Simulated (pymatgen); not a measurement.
# NbTe₂: neutron powder diffraction

NbTe₂ is monoclinic, space group C2/m (No. 12). This is a computed pattern, not a measured one: kinematic neutron intensities for neutrons of 1 Å from 1° to 30°, with the atoms at rest, nuclear scattering alone. Lines under 2 % of the strongest are left out.

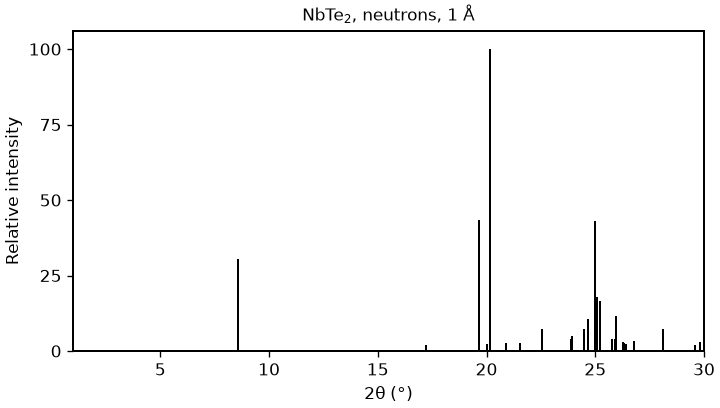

**Which spacing of lattice planes gives the strongest line?** d = λ / (2 sin θ) = 1.0000 / (2 × sin 10.080°) = 2.857 Å; the planes are (310).

**Where would the line at 25.00° stand with neutrons of 1.54 Å?** The spacing stays at 2.310 Å, so sin θ = 1.54 / (2 × 2.310) = 0.3333 and 2θ = 38.9°.

Measured cost: 1.5 s on 1 thread of Intel Xeon 6975P-C (Granite Rapids), shared host (pymatgen, neutron powder pattern, NbTe2).
